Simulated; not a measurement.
# C (Fd-3m):H_i (antibonding, by C), thermodynamic levels from a 128-atom cell

Charge states of H_i (antibonding, by C) in C (Fd-3m), set against the band edges. Model: a cell of 128 host atoms with 1 H put in.

Calculated with an electronic-structure code; place-levels on PBEsol runs: charge-transition levels and formation energies with image-charge correction and potential alignment at the atomic sites.

**Measured values to reproduce.**

For C, diamond (bulk crystal), “Enhanced Electron Emission Performance and Air‐Surface Stability in ScO‐Terminated Diamond for Thermionic Energy Converters” (2024, pmc:11600692) quotes earlier work: band gap (experimental band gap used as input) 5.47 eV [Literature experimental gap used as input, no source or temperature given; indirect gap …].

**1. Starting point**

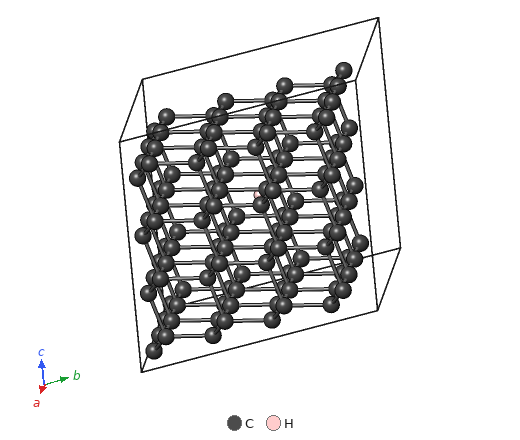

Start, viewed slightly off an axis; carbon dark grey, hydrogen pink.

The cell holds 129 atoms: 128 C and 1 H. Cell: a = 10.052 Å, b = 10.052 Å, c = 10.052 Å, α = 60.0°, β = 60.0°, γ = 60.0°. It derives from C (space group Fd-3m). Nearest the centre at fractional (0.634, 0.455, 0.455): H129 at 0.00 Å, C85 at 1.10 Å, C86 at 1.57 Å, C78 at 1.57 Å, C84 at 1.57 Å, C117 at 1.74 Å, C115 at 1.74 Å, C109 at 1.74 Å.

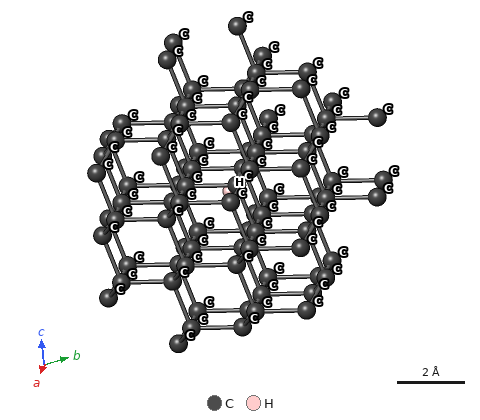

The atoms within 5 Å of the centre.

The host's dielectric constants go in as inputs: 5.87 for the electrons alone, 5.87 with the ions, from a response run on this crystal (DFPT, PBEsol) at that run's own cell.

The cell's shortest repeat is 10.1 Å.

**2. The runs of each charge state**

Levels follow from differences of total energies between charge states, each relaxed by itself.

Each atom starts 0.05 Å or so off its site in a random direction: a symmetric start keeps its symmetry, and would miss off-centre moves and Jahn–Teller distortions. Forces are taken at one point at (¼, ¼, ¼). The cell holds 1 electron more than the neutral one, with a uniform background that keeps it neutral on the whole.

The sampling was tested on the host first: at the k-points planned (1x1x1 shifted 0.25 0.25 0.25) its energy lies 0.034 eV an atom from the dense-mesh value, so the final energies take a denser sampling.

One of the inputs; charge, spin and start change from state to state.

Contents of qm1.relax/input.yaml:

```yaml
crystal:
  lattice:
    - [0.0, 7.107606, 7.107606]
    - [7.107606, 0.0, 7.107606]
    - [7.107606, 7.107606, 0.0]
  atoms:
    - { symbol: C, position: [0.0, 0.0, 0.0] }
    - { symbol: C, position: [0.0625, 0.0625, 0.0625] }
[... 51 atom lines left out ...]
    - { symbol: C, position: [0.3125, 0.5625, 0.5625] }
[... 22 atom lines left out ...]
    - { symbol: C, position: [0.5, 0.25, 0.5] }
    - { symbol: C, position: [0.5625, 0.3125, 0.5625] }
    - { symbol: C, position: [0.5, 0.25, 0.75] }
    - { symbol: C, position: [0.5625, 0.3125, 0.8125] }
[... 2 atom lines left out ...]
    - { symbol: C, position: [0.5, 0.5, 0.25] }
    - { symbol: C, position: [0.5625, 0.5625, 0.3125] }
    - { symbol: C, position: [0.5, 0.5, 0.5] }
    - { symbol: C, position: [0.5625, 0.5625, 0.5625] }
    - { symbol: C, position: [0.5, 0.5, 0.75] }
[... 3 atom lines left out ...]
    - { symbol: C, position: [0.5, 0.75, 0.25] }
    - { symbol: C, position: [0.5625, 0.8125, 0.3125] }
    - { symbol: C, position: [0.5, 0.75, 0.5] }
[... 14 atom lines left out ...]
    - { symbol: C, position: [0.8125, 0.3125, 0.3125] }
    - { symbol: C, position: [0.75, 0.25, 0.5] }
    - { symbol: C, position: [0.8125, 0.3125, 0.5625] }
[... 4 atom lines left out ...]
    - { symbol: C, position: [0.75, 0.5, 0.25] }
    - { symbol: C, position: [0.8125, 0.5625, 0.3125] }
    - { symbol: C, position: [0.75, 0.5, 0.5] }
[... 11 atom lines left out ...]
    - { symbol: H, position: [0.634029, 0.455324, 0.455324] }
  host:
    repeats: [4, 4, 4]
    atoms:
      - { symbol: C, position: [0.0, 0.0, 0.0] }
      - { symbol: C, position: [0.25, 0.25, 0.25] }
total_charge: -1
basis:
  ecutwfc: 420
  xc_grid: 2
hamiltonian:
  xc: pbesol
kpoints:
  mp_grid: { grid: [1, 1, 1], shift: [0.25, 0.25, 0.25] }
scf:
  occupations: { method: fixed }
  max_iter: 60
output:
  forces: true
  charged_corrections:
    epsilon: 5.87
    static_epsilon: 5.87
    defect_position: [0.634029, 0.455324, 0.455324]
relax:
  f_tol: 0.02
  max_steps: 80
  random_displacement: { amplitude: 0.05, seed: 636 }
checkpoint:
  write: "../qm1.relax.run"
  compress: false
  write_wavefunctions: true
  write_every: 100000
```

Launch:

```console
> dft run input.yaml --threads 8 --pin off --max-ram 22609MiB --backend cpu --events-out ev --progress --plain --runs-dir out
```

Defect states can disperse in a cell of this size, so the energy is taken again at a 2×2×2 shifted mesh, on the relaxed structure.

The run of this state that the levels use, under PBEsol:

Contents of qm1.point/input.yaml:

```yaml
crystal:
  checkpoint: "../qm1.relax.run"
  host: checkpoint
total_charge: -1
basis:
  ecutwfc: 420
  xc_grid: 2
hamiltonian:
  xc: pbesol
kpoints:
  mp_grid: { grid: [2, 2, 2], shift: [0.5, 0.5, 0.5] }
scf:
  occupations: { method: fermi_dirac, width: 0.01 }
  max_iter: 60
output:
  forces: true
  eigenvalues: true
  charged_corrections:
    epsilon: 5.87
    static_epsilon: 5.87
    defect_position: [0.634029, 0.455324, 0.455324]
  eigenstates: { localisation: true }
  populations: true
  band_densities: [{ bands: [v1, v1] }, { bands: [c1, c1] }]
  write_density: true
  write_potential: true
  volumetric_format: npy
checkpoint:
  read: "../qm1.relax.run"
  write: "../qm1.point.run"
  compress: false
  write_wavefunctions: false
  write_every: 100000
```

Relaxations under PBEsol at one point at (¼, ¼, ¼); times on 8 threads of Arm Neoverse V2, shared host:

| charge | moment (μB) | occupations | outcome | steps | largest displacement against the far atoms (Å) | time |
| --- | --- | --- | --- | --- | --- | --- |
| −1 | 0 | fixed | converged | 8 | 0.33 | 85 s |
| 0 | 1 | fixed | converged | 6 | 0.44 | 2 min |
| +1 | 0 | fixed | converged | 14 | 0.71 | 3.5 min |

Single points under PBEsol at a 2×2×2 shifted mesh; times on 8 threads of Arm Neoverse V2, shared host:

| charge | moment (μB) | occupations | outcome | time |
| --- | --- | --- | --- | --- |
| −1 | 0 | fermi-dirac | converged | 67 s |
| 0 | 1 | fermi-dirac | converged | 3 min |
| +1 | 0 | fermi-dirac | converged | 89 s |

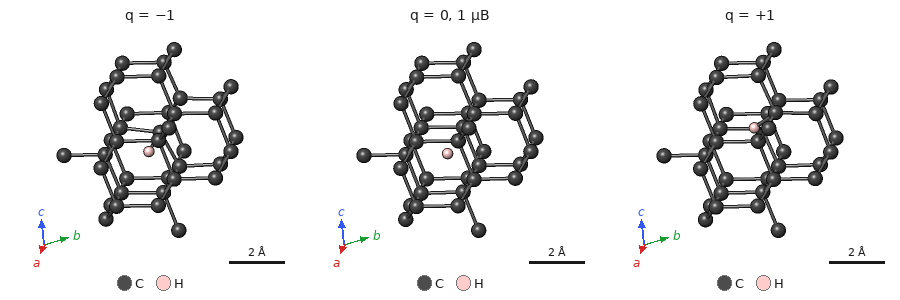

The structures near the centre after relaxation with PBEsol, by charge.

Distances (Å) from H129 to the nearest atoms after relaxation with PBEsol:

| charge | moment (μB) | 1. | 2. | 3. | 4. | 5. | 6. |
| --- | --- | --- | --- | --- | --- | --- | --- |
| −1 | 0 | C 1.11 | C 1.62 | C 1.62 | C 1.63 | C 1.75 | C 1.75 |
| 0 | 1 | C 1.54 | C 1.54 | C 1.54 | C 1.55 | C 1.80 | C 1.80 |
| +1 | 0 | C 1.16 | C 1.16 | C 1.68 | C 1.68 | C 2.05 | C 2.05 |

**3. Placing the levels, PBEsol**

A charged cell interacts with its images and the background, and its potential has another zero than the host's. place-levels removes the first by a point-charge model, screened by the static dielectric constant since the ions have relaxed around the charge, and the second by comparing potentials at atoms far from the defect.

The host is a run of the defect-free crystal in the same cutoffs, grids and k-points, so that basis and sampling errors cancel in part in the differences. The host is run in a cell of 2 atoms on a matching mesh. Its band edges are searched through the zone by a band path, so the gap is smaller than, or equal to, that on the mesh. Chemical potentials are energies per atom of H (H2 molecule), run with the same functional and cutoff.

Contents of levels.point.yaml:

```yaml
host:
  run: host.point.run
states: [qm1.point.run, q0_M1.point.run, qp1.point.run]
geometry_from:
  qm1.point.run: qm1.relax.run
  q0_M1.point.run: q0_M1.relax.run
  qp1.point.run: qp1.relax.run
  host.point.run: host.relax.run
chemical_potentials:
  H:
    energy: -15.609288
    dataset: "<sha256 of the dataset>"
epsilon: 5.87
static_epsilon: 5.87
vertical:
  - { from: qm1.point.run, to: qm1.point_neutral.run }
  - { from: qp1.point.run, to: qp1.point_neutral.run }
```

Launch:

```console
> dft place-levels levels.point.yaml -- --threads 8 --pin off --max-ram 22609MiB
```

Numbers of over 12 decimals in the logs are rounded to 6 here.

Output:

```text
[... repeated set-up lines and file paths are left out, and long positions are rounded to six places ...]
(+1/0) 2.089 eV above the valence edge, 1.929 eV under the conduction edge
(0/-1) 3.293 eV above the valence edge, 0.725 eV under the conduction edge
formation energy of charge +1: +3.860 eV with the Fermi level at the valence edge
formation energy of charge 0: +5.949 eV with the Fermi level at the valence edge
formation energy of charge -1: +9.242 eV with the Fermi level at the valence edge
vertical -1 to 0: no energy, since no alignment is typed
  the change from vertical[0].from (qm1.point.run) to vertical[0].to (qm1.point_neutral.run): by its potential at epsilon 5.87 it stands at 0.467 0.516 0.516, with an rms radius of about 2.4 Å (2.0 0.9 0.9 Å across the planes of the cell's vectors); [...]
vertical +1 to 0: no energy, since no alignment is typed
  the change from vertical[1].from (qp1.point.run) to vertical[1].to (qp1.point_neutral.run): by its potential at epsilon 5.87 it stands at 0.538 0.526 0.530, with an rms radius of about 1.3 Å (0.7 0.7 0.7 Å across the planes of the cell's vectors); [...]
  edges by pbesol, gap 4.018 eV; the host is sampled to repeats of 20.10 Å
  the defect's cells are sampled to repeats of 20.10 Å, like sampling
  charge +1: -31598.7475 eV with its correction of +0.407 eV, at epsilon 5.87, aligned at sites: +0.0024 eV, mean over 38 atomic sites at or beyond 5.03 Å from the defect at [0.6340, 0.4553, 0.4553], with +0.001719 for the charge's moments and without [...]
  charge 0: +0.000 eV for its dipole among its images, +0.000 omitted
  charge -1: -31566.3613 eV with its correction of +0.332 eV, at epsilon 5.87, aligned at sites: +0.0636 eV, mean over 38 atomic sites at or beyond 5.03 Å from the defect at [0.6340, 0.4553, 0.4553], with +0.009674 for the charge's moments and without [...]
  of states[0] (qm1.point.run): it parts from the run at its places by a charge that spreads by about 2 Å along one vector (1.4 Å or more is wide), by its potential at epsilon 5.87, taken for that of held ions (one typed too small widens it), where the cell [...]
  of vertical[0].from (qm1.point.run): it parts from the run at its places by a charge that spreads by about 2 Å along one vector (1.4 Å or more is wide), by its potential at epsilon 5.87, taken for that of held ions (one typed too small widens it), where the [...]
```

Wall time 0.74 s (8 threads of Arm Neoverse V2, shared host).

Levels between the charges placed, in eV above the valence top:

|  | gap (eV) | (+1/0) | (0/−1) |
| --- | --- | --- | --- |
| PBEsol | 4.02 | 2.09 | 3.29 |

Corrections by state:

| charge | moment (μB) | image terms and alignment (eV) | band filling (eV) | ε used | over the lowest of its charge, as the program ranks them, band filling apart (eV) |
| --- | --- | --- | --- | --- | --- |
| +1 | 0.0 | 0.407 | - | 5.87 | 0.000 |
| 0 | 1.0 | 0.000 | - | - | 0.000 |
| −1 | 0.0 | 0.332 | - | 5.87 | 0.000 |

The charged structures listed were also run neutral, and place-levels reads from each pair, by the potential or the spins, how wide the charge is by which they differ; that can be the carrier of either run.

| charge | rms radius (Å) | spread where it is widest against the cell (Å) | wide from (Å) | reading |
| --- | --- | --- | --- | --- |
| +1 | 1.3 | 0.73 | 1.42 | narrow |
| −1 | 2.4 | 2.00 | 1.42 | wide |

The neutral runs of these pairs need not share the spin of the lowest neutral state, and very wide values only mean spread over the cell.

From the program's caveats on the states, each cut to its opening words:

- charge −1: it parts from the run at its places by a charge that spreads by about 2 Å along one vector (1.4 Å or more is wide), by its potential at epsilon 5.87, taken for [...]

Chemical potentials of the elements' reference phases, run alike. Formation energies (elemental references), with the Fermi level at the valence top and at the conduction bottom (gap 4.02 eV):

| charge | at valence top (eV) | at conduction bottom (eV) | correction included (eV) |
| --- | --- | --- | --- |
| +1 | 3.86 | 7.88 | 0.41 |
| 0 | 5.95 | 5.95 | 0.00 |
| −1 | 9.24 | 5.22 | 0.33 |

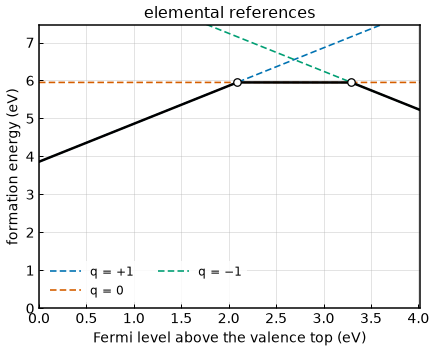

Formation energy against Fermi level; the thick line follows the lowest charge state and circles mark the transition levels.

**4. Effect of the sampling**

The relaxations' own energies give the levels at their sampling, for comparison.

Contents of levels.relax_mesh.yaml:

```yaml
host:
  run: host.relax.run
states: [qm1.relax.run, q0_M1.relax.run, qp1.relax.run]
chemical_potentials:
  H:
    energy: -15.609288
    dataset: "<sha256 of the dataset>"
```

Launch:

```console
> dft place-levels levels.relax_mesh.yaml -- --threads 8 --pin off --max-ram 22609MiB
```

Output:

```text
(+1/0) 1.989 eV above the valence edge, 2.020 eV under the conduction edge
(0/-1) 3.139 eV above the valence edge, 0.871 eV under the conduction edge
formation energy of charge +1: +3.857 eV with the Fermi level at the valence edge
formation energy of charge 0: +5.846 eV with the Fermi level at the valence edge
formation energy of charge -1: +8.985 eV with the Fermi level at the valence edge
  edges by pbesol, gap 4.009 eV; the host is sampled to repeats of 10.05 Å
[... the lines on each state left out ...]
```

It took 0.24 s on 8 threads.

Levels between neighbouring charges, in eV above the valence top:

|  | gap (eV) | (+1/0) | (0/−1) |
| --- | --- | --- | --- |
| one point at (¼, ¼, ¼) | 4.01 | 1.99 | 3.14 |
| a 2×2×2 shifted mesh | 4.02 | 2.09 | 3.29 |

Going from one point at (¼, ¼, ¼) to a 2×2×2 shifted mesh moves the levels that carry no band-filling term by up to 0.15 eV and formation energies against the elements by up to 0.26 eV.

**5. Results**

```json
{"gap of the host": "4.02 eV (PBEsol)", "level (plus 1/0)": "2.09 eV above the valence top", "level (0/minus 1)": "3.29 eV above the valence top", "lowest of the charges placed, just above the valence top (0.02 eV)": "+1", "lowest of the charges placed, just below the conduction bottom (0.02 eV)": "−1", "lowest formation energy at mid-gap of the charges run, elemental references": "5.87 eV"}
```

Of the charges placed (−1, 0 and +1), the lowest changes at 2.09 eV (+1/0) and 3.29 eV (0/−1) above the valence top, in a gap of 4.02 eV. Charges above +1 and below −1 were not placed, so these runs say nothing of levels that involve them. States placed: +1 at 0 μB; 0 at 1 μB; −1 at 0 μB. Other spin states or structures, where not listed, weren't placed. H is taken at its element; compounds, which aren't counted here, bound the chemical potentials and would shift these formation energies. Going from one point at (¼, ¼, ¼) to a 2×2×2 shifted mesh moves the levels that carry no band-filling term by up to 0.15 eV and formation energies against the elements by up to 0.26 eV. What this leaves open: PBEsol makes the gap too small and tends to spread out bound carriers; force components of up to 0.27 eV/Å remain in a run at the final settings.

Calculation against experiment:

```
                             quantity  measured           PBEsol
band gap (least gap of the host) (eV)      5.47  4.02 (-1.45 eV)
```

Measured values from pmc:11600692 (2024).

**Verdict.** The band gap is off by -1.45 eV: a clear miss. Local and semilocal functionals usually give gaps below the measured ones. Zero-point and thermal motion shift the measured gap.

[Logs are printed without paths, hosts, clocks, repeated set-up lines and the standing remarks that a program may print on its own settings, such as how far it seeks lower states.]

[Hosts, paths, dates, database ids (printed as entryN), source tags and the programs' standing remarks are cut or masked in the printed files.]

[Where a table of states has a column of steps, it counts the stored structures, which are thinned; the runs took as many ionic steps or more.]

[A defect's name tells the site on which it was built; relaxed atoms can leave that site.]

[For some hosts the program warned that the k-mesh of the response run may be too coarse for force constants and the static dielectric constant; such warnings are not shown here.]
